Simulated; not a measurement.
Single-point calculation of C2H8SeSi (charge +3)

The run: single-point calculation of C2H8SeSi, charge +3, multiplicity 2. Method and program: UKS B2GP-PLYP/aug-cc-pVDZ.

Some settings of this run were made unusual or wrong on purpose. The geometry comes from this level: PBE0-D4/def2-TZVP.

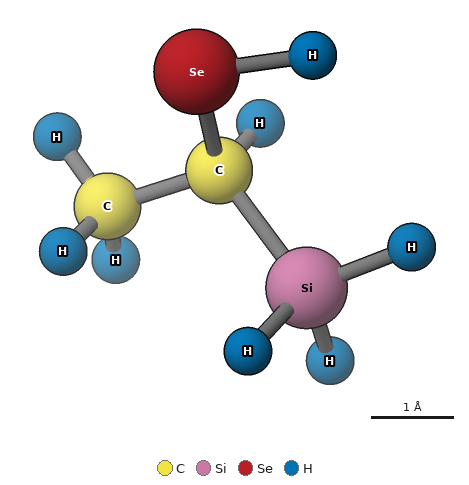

Figure 1. The structure as given in the input (ball-and-stick view, seen at a tilt). Bond lengths as drawn: C–C 1.52 Å, C–H 1.09 Å, C–Se 1.97 Å, C–Si 1.88 Å, H–Se 1.47 Å and H–Si 1.48 to 1.49 Å.

### What the run reported

| quantity | value |
| --- | --- |
| outcome | converged |
| total energy | −75361.6107 eV |
| mean-field energy | −75355.8494 eV |
| ⟨S²⟩ | 1.556 |
| SCF solution under orbital rotations | stable |
| largest force (length of the vector) | 4.885 eV/Å |
| hardware | 4 threads of Arm Neoverse V2, 23 GiB of memory available, shared host |
| wall time | 88 s (CPU time 5.7 min) |
| peak memory | 1.2 GiB |

### Diagnosis

A setting was made wrong on purpose: charge. The program still converged, but the numbers can't be taken as results for the intended system. ⟨S²⟩ is 1.56 against 0.75 for a pure state: the solution is spin-contaminated.

### Input file
```yaml
crystal:
  periodic: [false, false, false]
  atoms:
    - {symbol: C, position_ang: [-0.731868, 1.229508, -0.584526]}
    - {symbol: C, position_ang: [-0.235236, 0.214681, 0.435052]}
    - {symbol: Si, position_ang: [1.266214, -0.744526, -0.162480]}
    - {symbol: Se, position_ang: [-1.704575, -1.053018, 0.780361]}
    - {symbol: H, position_ang: [0.042906, 1.974135, -0.786518]}
    - {symbol: H, position_ang: [-1.617915, 1.760363, -0.225738]}
    - {symbol: H, position_ang: [-0.988598, 0.749388, -1.532509]}
    - {symbol: H, position_ang: [-0.018418, 0.714626, 1.381497]}
    - {symbol: H, position_ang: [1.650756, -1.773084, 0.839489]}
    - {symbol: H, position_ang: [2.418192, 0.183303, -0.357574]}
    - {symbol: H, position_ang: [0.947225, -1.398195, -1.457093]}
    - {symbol: H, position_ang: [-0.951583, -1.912383, 1.703839]}
basis:
  gaussian: {orbitals: aug-cc-pVDZ}
total_charge: 3
magnetization: {spin_polarized: true, initial_magnetization: 1}
hamiltonian: {xc: {name: B2GP-PLYP}}
output: {forces: true}
```

Launched with:
```bash
dft run in.yaml --threads 4 --pin off --events-out ev --progress --plain --max-ram 10444MiB
```

### The program's output
```
Functional definition: B2GP-PLYP
  name "B2GP-PLYP"
  cite "Karton, Tarnopolsky, Lamère, Schatz & Martin, J. Phys. Chem. A 112, 12868 (2008) doi:10.1021/jp801805p"
  cite "Becke, Phys. Rev. A 38, 3098 (1988) doi:10.1103/PhysRevA.38.3098"
  cite "Lee, Yang & Parr, Phys. Rev. B 37, 785 (1988) doi:10.1103/PhysRevB.37.785"
  parameter a = 0.65
  parameter c = 0.36
  exchange = (1 - a)*b88_x + a*exact_x
  correlation = (1 - c)*lyp_c + c*(mp2_os + mp2_ss)
1833 factors; integrals over basis functions are off by at most 9.7e-4 eV
mean field evaluation 1: about -75325.6335 eV, gradient 7.3e1 eV
mean field evaluation 2: about -75325.6317 eV, gradient 7.3e1 eV
mean field evaluation 4: about -75352.1472 eV, gradient 2.0e1 eV
mean field evaluation 8: about -75355.4694 eV, gradient 5.0e-1 eV
mean field evaluation 16: about -75355.8494 eV, gradient 1.6e-2 eV
mean field evaluation 32: about -75355.8248 eV, gradient 3.2e-1 eV
mean field evaluation 64: about -75355.8493 eV, gradient 2.5e-5 eV
mean field evaluation 96: about -75355.6675 eV, gradient 7.7e-3 eV
mean field evaluation 128: about -75355.6454 eV, gradient 5.2e-1 eV
mean field evaluation 160: about -75334.8141 eV, gradient 4.5e1 eV
mean field -75355.84930436 eV, -2769.2763839060 hartree, gradient 3.0e-6 eV, S^2 1.556046; 10 other end points of the search recorded, 0 dependent functions left out
16 core orbitals not correlated: weight in the atoms' cores, before any rotation towards them, 1.000 or more for the frozen orbitals, at most 0.000 for the correlated occupied ones
reference -75355.84944255 eV, -2769.2763889845 hartree; 17, 16 occupied and 148, 149 virtual orbitals, 1833 factors
second order -16.00344472 eV of doubles, -0.00000000 eV of singles
the calculation of the forces begins
Total energy: -75361.61068265 eV, -2769.4881106530 hartree
Atom 0 at    -0.731868     1.229508    -0.584526 Å, force     2.768974    -1.838385    -1.037772 eV/Å
Atom 1 at    -0.235236     0.214681     0.435052 Å, force    -4.459235     1.991040     0.122967 eV/Å
Atom 2 at     1.266214    -0.744526    -0.162480 Å, force    -0.891255    -2.943972    -2.187416 eV/Å
Atom 3 at    -1.704575    -1.053018     0.780361 Å, force    -0.041933    -0.013545    -0.199554 eV/Å
Atom 4 at     0.042906     1.974135    -0.786518 Å, force     0.019240     0.706409     0.172756 eV/Å
Atom 5 at    -1.617915     1.760363    -0.225738 Å, force    -1.153013     0.908271     0.608533 eV/Å
Atom 6 at    -0.988598     0.749388    -1.532509 Å, force    -0.623240     0.077738    -0.434501 eV/Å
Atom 7 at    -0.018418     0.714626     1.381497 Å, force     0.908618    -0.119752     1.154149 eV/Å
Atom 8 at     1.650756    -1.773084     0.839489 Å, force     0.996422    -0.207941     1.510201 eV/Å
Atom 9 at     2.418192     0.183303    -0.357574 Å, force     2.417812     1.504847     0.014925 eV/Å
Atom 10 at     0.947225    -1.398195    -1.457093 Å, force    -0.040803     0.460681    -0.416426 eV/Å
Atom 11 at    -0.951583    -1.912383     1.703839 Å, force     0.098413    -0.525391     0.692139 eV/Å
Dipole moment:     1.570581     0.355939    -0.191409 e Å
```
